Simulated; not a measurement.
## Formation energy and levels of the complex V_F-H in LiF (Fm-3m)

Wanted: the transition levels of a complex in LiF (Fm-3m), from a cell of 54 host atoms with 1 F taken out and 1 H put in.

Method: place-levels on PBEsol runs: charge-transition levels and formation energies with image-charge correction and potential alignment at the atomic sites; PAW set soft_1.

## Step 1: Set-up

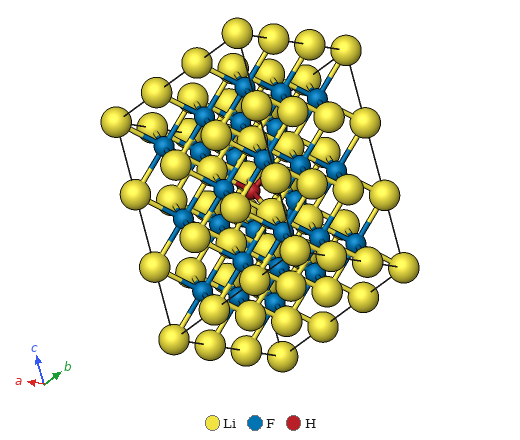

Start, viewed slightly off an axis; lithium yellow, fluorine blue, hydrogen red. Bonds to atoms that aren't drawn are left out. Some periodic images of atoms are drawn too.

The cell holds 54 atoms: 27 Li, 26 F and 1 H. Cell: a = 8.499 Å, b = 8.499 Å, c = 8.499 Å, α = 60.0°, β = 60.0°, γ = 60.0°. It derives from LiF (space group Fm-3m). Nearest the centre at fractional (0.500, 0.500, 0.500): H54 at 0.34 Å, Li28 at 2.00 Å, Li34 at 2.00 Å, Li32 at 2.00 Å, Li44 at 2.00 Å, Li46 at 2.00 Å, Li50 at 2.00 Å, F12 at 2.83 Å.

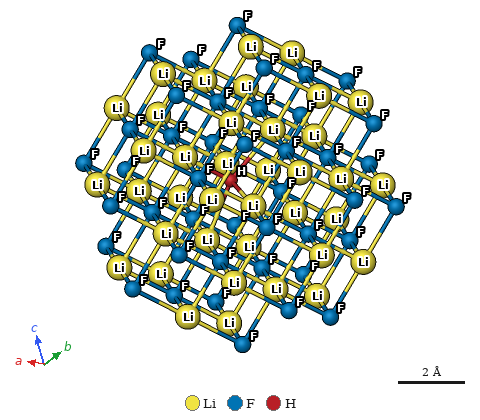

The atoms within 5 Å of the centre.

Structure file:

```xyz
54
Lattice="0.0000 6.0099 6.0099 6.0099 0.0000 6.0099 6.0099 6.0099 0.0000" Properties=species:S:1:pos:R:3 pbc="T T T"
Li    0.0000    0.0000    0.0000
F     2.0033    2.0033    2.0033
Li    2.0033    2.0033    0.0000
F     4.0066    4.0066    2.0033
Li    4.0066    4.0066    0.0000
F     6.0099    6.0099    2.0033
Li    2.0033    0.0000    2.0033
F     4.0066    2.0033    4.0066
Li    4.0066    2.0033    2.0033
F     6.0099    4.0066    4.0066
Li    6.0099    4.0066    2.0033
F     8.0132    6.0099    4.0066
Li    4.0066    0.0000    4.0066
F     6.0099    2.0033    6.0099
Li    6.0099    2.0033    4.0066
F     8.0132    4.0066    6.0099
Li    8.0132    4.0066    4.0066
F    10.0165    6.0099    6.0099
Li    0.0000    2.0033    2.0033
F     2.0033    4.0066    4.0066
Li    2.0033    4.0066    2.0033
F     4.0066    6.0099    4.0066
Li    4.0066    6.0099    2.0033
F     6.0099    8.0132    4.0066
Li    2.0033    2.0033    4.0066
F     4.0066    4.0066    6.0099
Li    4.0066    4.0066    4.0066
Li    6.0099    6.0099    4.0066
F     8.0132    8.0132    6.0099
Li    4.0066    2.0033    6.0099
F     6.0099    4.0066    8.0132
Li    6.0099    4.0066    6.0099
F     8.0132    6.0099    8.0132
Li    8.0132    6.0099    6.0099
F    10.0165    8.0132    8.0132
Li    0.0000    4.0066    4.0066
F     2.0033    6.0099    6.0099
Li    2.0033    6.0099    4.0066
F     4.0066    8.0132    6.0099
Li    4.0066    8.0132    4.0066
F     6.0099   10.0165    6.0099
Li    2.0033    4.0066    6.0099
F     4.0066    6.0099    8.0132
Li    4.0066    6.0099    6.0099
F     6.0099    8.0132    8.0132
Li    6.0099    8.0132    6.0099
F     8.0132   10.0165    8.0132
Li    4.0066    4.0066    8.0132
F     6.0099    6.0099   10.0165
Li    6.0099    6.0099    8.0132
F     8.0132    8.0132   10.0165
Li    8.0132    8.0132    8.0132
F    10.0165   10.0165   10.0165
H     6.0099    6.3452    6.0099
```

The host's dielectric constants go in as inputs: 2.09 for the electrons alone, 9.46 with the ions, from a response run on this crystal (DFPT, PBEsol) at that run's own cell.

The cell's shortest repeat is 8.5 Å.

## Step 2: What was run first

A transition level is the Fermi level at which two charge states cost the same, so each charge needs its own total energy, at its own relaxed structure.

Each atom starts 0.05 Å or so off its site in a random direction: a symmetric start keeps its symmetry, and would miss off-centre moves and Jahn–Teller distortions. Forces are taken at one point at (¼, ¼, ¼). The cell holds 1 electron fewer than the neutral one, with a uniform background that keeps it neutral on the whole. The electron count is odd, so at least one spin is unpaired; this run locks the moment at 1 μB.

The sampling was tested on the host first: at the k-points planned (1x1x1 shifted 0.25 0.25 0.25) its energy lies 0.006 eV an atom from the dense-mesh value, under the bound of 0.02 eV set for this test; that bounds the host's error, not the defect's.

One state's input; the others differ in charge, spin, start and seed, and in occupations where the table says so.

The input, qp1_M1.relax/input.yaml:

```yaml
crystal:
  lattice:
    - [0.0, 2.00329385, 2.00329385]
    - [2.00329385, 0.0, 2.00329385]
    - [2.00329385, 2.00329385, 0.0]
  atoms:
    - { symbol: Li, position: [0.0, 0.0, 0.0] }
    - { symbol: F, position: [0.5, 0.5, 0.5] }
  supercell: [3, 3, 3]
  defects:
    - { vacancy: 27 }
    - { interstitial: { symbol: H, position: [0.527894, 0.472106, 0.527894] } }
total_charge: 1
basis:
  ecutwfc: 420
  xc_grid: 2
hamiltonian:
  xc: pbesol
  pseudopotentials: { kind: paw, paw: { folder: soft_1 }, xc_functional: pbe }
kpoints:
  mp_grid: { grid: [1, 1, 1], shift: [0.25, 0.25, 0.25] }
magnetization:
  spin_polarized: true
  initial_magnetization: 1
  spin_locking: { lock_magnetization: hard }
scf:
  occupations: { method: fixed }
  max_iter: 100
output:
  forces: true
  charged_corrections:
    epsilon: 2.09
    static_epsilon: 9.46
    defect_position: [0.5, 0.5, 0.5]
relax:
  f_tol: 0.02
  max_steps: 80
  random_displacement: { amplitude: 0.05, seed: 1298 }
checkpoint:
  write: "../qp1_M1.relax.run"
  compress: false
  write_wavefunctions: true
  write_every: 100000
```

Started as:

```sh
dft run input.yaml --threads 4 --pin off --max-ram 7536MiB --backend cpu --events-out ev --progress --plain --runs-dir out
```

Defect states can disperse in a cell of this size, so the energy is taken again at a 2×2×2 shifted mesh, on the relaxed structure.

The run of this state that the levels use, under PBEsol:

The input, qp1_M1.point/input.yaml:

```yaml
crystal:
  checkpoint: "../qp1_M1.relax.run"
  host: checkpoint
total_charge: 1
basis:
  ecutwfc: 420
  xc_grid: 2
hamiltonian:
  xc: pbesol
  pseudopotentials: { kind: paw, paw: { folder: soft_1 }, xc_functional: pbe }
kpoints:
  mp_grid: { grid: [2, 2, 2], shift: [0.5, 0.5, 0.5] }
magnetization:
  spin_polarized: true
  initial_magnetization: 1
  spin_locking: { lock_magnetization: hard }
scf:
  occupations: { method: fermi_dirac, width: 0.01 }
  max_iter: 100
output:
  forces: true
  eigenvalues: true
  charged_corrections:
    epsilon: 2.09
    static_epsilon: 9.46
    defect_position: [0.5, 0.5, 0.5]
  eigenstates: { localisation: true }
  populations: true
  efg: {}
checkpoint:
  read: "../qp1_M1.relax.run"
  write: "../qp1_M1.point.run"
  compress: false
  write_wavefunctions: false
  write_every: 100000
```

Relaxations under PBEsol at one point at (¼, ¼, ¼); times on 4 threads of Arm Neoverse V1, shared host:

```csv
charge,moment (μB),occupations,outcome,steps,largest displacement against the far atoms (Å),time
0,0,fixed,converged,4,0.34,15 s
0,2,fixed,converged,12,1.80,79 s
+1,1,fixed,converged,5,0.33,36 s
```

Single points under PBEsol at a 2×2×2 shifted mesh; times on 4 threads of Arm Neoverse V1, shared host:

```
charge  moment (μB)  occupations    outcome  time
     0            0  fermi-dirac  converged  26 s
     0            2  fermi-dirac  converged  65 s
    +1            1  fermi-dirac  converged  57 s
```

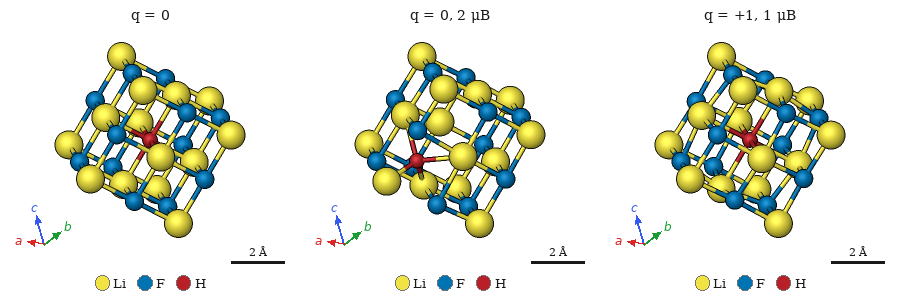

The structures near the centre after relaxation with PBEsol, by charge.

Distances (Å) from the ideal centre to the nearest atoms after relaxation with PBEsol:

| charge | moment (μB) | 1. | 2. | 3. | 4. | 5. | 6. |
| --- | --- | --- | --- | --- | --- | --- | --- |
| 0 | 0 | H 0.01 | Li 2.01 | Li 2.01 | Li 2.01 | Li 2.01 | Li 2.02 |
| 0 | 2 | H 1.93 | Li 2.04 | Li 2.04 | Li 2.06 | Li 2.06 | Li 2.06 |
| +1 | 1 | H 0.01 | Li 2.20 | Li 2.20 | Li 2.20 | Li 2.21 | Li 2.21 |

## Step 3: Placing the levels, PBEsol

A charged cell interacts with its images and the background, and its potential has another zero than the host's. place-levels removes the first by a point-charge model, screened by the static dielectric constant since the ions have relaxed around the charge, and the second by comparing potentials at atoms far from the defect.

The host is a run of the defect-free crystal in the same cutoffs, grids and k-points, so that basis and sampling errors cancel in part in the differences. The host is run in a cell of 2 atoms on a matching mesh. Its band edges are searched through the zone by a band path, so the gap is smaller than, or equal to, that on the mesh. Chemical potentials are energies per atom of F (F2 molecule) and H (H2 molecule), run with the same functional and cutoff.

The input, levels.point.yaml:

```yaml
host:
  run: host.point.run
states: [q0.point.run, q0_M2.point.run, qp1_M1.point.run]
geometry_from:
  q0.point.run: q0.relax.run
  q0_M2.point.run: q0_M2.relax.run
  qp1_M1.point.run: qp1_M1.relax.run
chemical_potentials:
  F:
    energy: -797.650638
    dataset: "<sha256 of the dataset>"
  H:
    energy: -15.609228
    dataset: "<sha256 of the dataset>"
epsilon: 2.09
static_epsilon: 9.46
vertical:
  - { from: qp1_M1.point.run, to: qp1_M1.point_neutral.run }
```

Started as:

```sh
dft place-levels levels.point.yaml -- --threads 4 --pin off --max-ram 7536MiB
```

Numbers of over 12 decimals in the logs are rounded to 6 here.

Log:

```text
[... repeated set-up lines and file paths are left out, and long positions are rounded to six places ...]
(+1/0) 1.900 eV above the valence edge, 7.158 eV under the conduction edge
formation energy of charge +1: +3.249 eV with the Fermi level at the valence edge
formation energy of charge 0: +5.148 eV with the Fermi level at the valence edge
vertical +1 to 0: no energy, since no alignment is typed
  the change from vertical[0].from (qp1_M1.point.run) to vertical[0].to (qp1_M1.point_neutral.run): by its potential at epsilon 2.09 it stands at 0.501 0.499 0.500, with an rms radius of about 0.9 Å (0.5 0.5 0.5 Å across the planes of the cell's vectors); [...]
  edges by pbesol, gap 9.057 eV; the host is sampled to repeats of 17.00 Å
  the defect's cells are sampled to repeats of 17.00 Å, like sampling
  charge +1: -26392.8607 eV with its correction of +0.153 eV, at epsilon 9.46, aligned at sites: -0.1375 eV, mean over 21 atomic sites at or beyond 4.25 Å from the defect at [0.5000, 0.5000, 0.5000], with -0.000000 for the charge's moments and without [...]
  charge 0: +0.000 eV for its dipole among its images, +0.000 omitted
  charge 0: states[1] (q0_M2.point.run) stands 5.607 eV higher, with a moment of 2.00 μB against 0.00
  of states[2] (qp1_M1.point.run): its alignment with the host at atomic sites is doubtful: the cell is too small to show whether the defect's potential has decayed: take a larger one
  of states[0] (q0.point.run): its alignment with the host at atomic sites is doubtful: the cell is too small to show whether the defect's potential has decayed: take a larger one
  of states[1] (q0_M2.point.run): its alignment with the host at atomic sites is doubtful: the cell is too small to show whether the defect's potential has decayed: take a larger one; [...]
```

Wall time 0.28 s (4 threads of Arm Neoverse V1, shared host).

Levels between the charges placed, in eV above the valence top:

|  | gap (eV) | (+1/0) |
| --- | --- | --- |
| PBEsol | 9.06 | 1.90 |

Corrections by state:

| charge | moment (μB) | image terms and alignment (eV) | band filling (eV) | ε used | over the lowest of its charge, as the program ranks them, band filling apart (eV) |
| --- | --- | --- | --- | --- | --- |
| +1 | 1.0 | 0.153 | - | 9.46 | 0.000 |
| 0 | 0.0 | 0.000 | - | - | 0.000 |
| 0 | 2.0 | 0.000 | - | - | 5.607 |

The charged structures listed were also run neutral, and place-levels reads from each pair, by the potential or the spins, how wide the charge is by which they differ; that can be the carrier of either run.

| charge | rms radius (Å) | spread where it is widest against the cell (Å) | wide from (Å) | reading |
| --- | --- | --- | --- | --- |
| +1 | 0.9 | 0.53 | 1.20 | narrow |

The neutral runs of these pairs need not share the spin of the lowest neutral state, and very wide values only mean spread over the cell.

From the program's caveats on the states, each cut to its opening words:

- charge +1 (1 μB), 0, 0 (2 μB): its alignment with the host at atomic sites is doubtful: the cell is too small to show whether the defect's potential has decayed: take a larger one
- charge 0 (2 μB): its moments are held at its close (magnetization.spin_locking), by a field of 0.615 eV a Bohr magneton, and its energy and levels are of the state that this [...]

The host's formation energy from the elements is -2.957 eV per atom; it sets how far the chemical potentials can move.

Limit set by the element alone; other compounds of these elements are not counted. Chemical potentials from the elements' reference states: F 0.00 eV, Li -5.91 eV, H 0.00 eV. Formation energies (F-rich), with the Fermi level at the valence top and at the conduction bottom (gap 9.06 eV):

```csv
charge,at valence top (eV),at conduction bottom (eV),correction included (eV)
+1,3.25,12.31,0.15
0,5.15,5.15,0.00
```

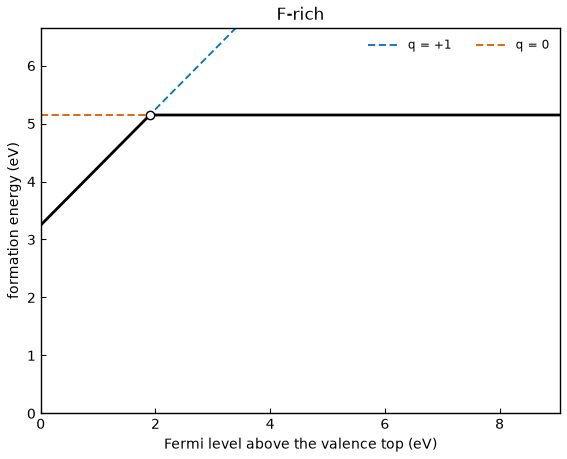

Formation energy against Fermi level; the thick line follows the lowest charge state and circles mark the transition levels.

Limit set by the element alone; other compounds of these elements are not counted. Chemical potentials from the elements' reference states: Li 0.00 eV, F -5.91 eV, H 0.00 eV. Formation energy by charge state (Li-rich; gap 9.06 eV):

```
charge  at valence top (eV)  at conduction bottom (eV)  correction included (eV)
    +1                -2.67                       6.39                      0.15
     0                -0.77                      -0.77                      0.00
```

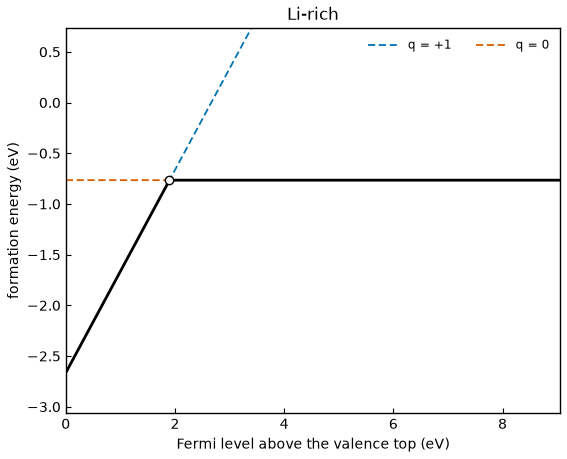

Formation energy against Fermi level; the thick line follows the lowest charge state and circles mark the transition levels.

## Step 4: Effect of the sampling

The relaxations' own energies give the levels at their sampling, for comparison.

The input, levels.relax_mesh.yaml:

```yaml
host:
  run: host.relax.run
states: [q0.relax.run, q0_M2.relax.run, qp1_M1.relax.run]
chemical_potentials:
  F:
    energy: -797.650638
    dataset: "<sha256 of the dataset>"
  H:
    energy: -15.609228
    dataset: "<sha256 of the dataset>"
```

Started as:

```sh
dft place-levels levels.relax_mesh.yaml -- --threads 4 --pin off --max-ram 7536MiB
```

Log:

```text
(+1/0) 1.828 eV above the valence edge, 7.221 eV under the conduction edge
formation energy of charge +1: +3.231 eV with the Fermi level at the valence edge
formation energy of charge 0: +5.059 eV with the Fermi level at the valence edge
  edges by pbesol, gap 9.049 eV; the host is sampled to repeats of 8.50 Å
[... the lines on each state left out ...]
```

Elapsed: 0.12 s, on 4 threads.

Levels between neighbouring charges, in eV above the valence top:

```csv
,gap (eV),(+1/0)
"one point at (¼, ¼, ¼)",9.05,1.83
a 2×2×2 shifted mesh,9.06,1.90
```

Going from one point at (¼, ¼, ¼) to a 2×2×2 shifted mesh moves the levels that carry no band-filling term by up to 0.07 eV and formation energies against the elements by up to 0.09 eV.

## Step 5: Results

```
gap of the host                                                          : 9.06 eV (PBEsol)
level (plus 1/0)                                                         : 1.90 eV above the valence top
lowest of the charges placed, just above the valence top (0.02 eV)       : +1
lowest of the charges placed, just below the conduction bottom (0.02 eV) : 0
lowest formation energy at mid-gap of the charges run, F-rich            : 5.15 eV
lowest formation energy at mid-gap of the charges run, Li-rich           : -0.77 eV
```

What this shows: Of the charges placed (0 and +1), the lowest changes at 1.90 eV (+1/0) above the valence top, in a gap of 9.06 eV. Charges above +1 and below 0 were not placed, so these runs say nothing of levels that involve them. States placed: +1 at 1 μB; 0 at 0 μB and 2 μB. Other spin states or structures, where not listed, weren't placed. H is taken at its element; compounds, which aren't counted here, bound the chemical potentials and would shift these formation energies. The lowest formation energy (Li-rich) is negative across the gap, so the defect would form by itself: these chemical potentials lie beyond what competing compounds allow, or the host is unstable against it. Going from one point at (¼, ¼, ¼) to a 2×2×2 shifted mesh moves the levels that carry no band-filling term by up to 0.07 eV and formation energies against the elements by up to 0.09 eV. The program doubts the alignment of potentials for at least one state, a sign that the cell is small. What this leaves open: the images are only 8.5 Å apart; PBEsol makes the gap too small and tends to spread out bound carriers; where a gas molecule sets a chemical potential or the host's formation energy, its binding is uncorrected.

[Logs are printed without paths, hosts, clocks, repeated set-up lines and the standing remarks that a program may print on its own settings, such as how far it seeks lower states.]

[Hosts, paths, dates, database ids (printed as entryN), source tags and the programs' standing remarks are cut or masked in the printed files.]

[Where a table of states has a column of steps, it counts the stored structures, which are thinned; the runs took as many ionic steps or more.]

[A defect's name tells the site on which it was built; relaxed atoms can leave that site.]

[For some hosts the program warned that the k-mesh of the response run may be too coarse for force constants and the static dielectric constant; such warnings are not shown here.]
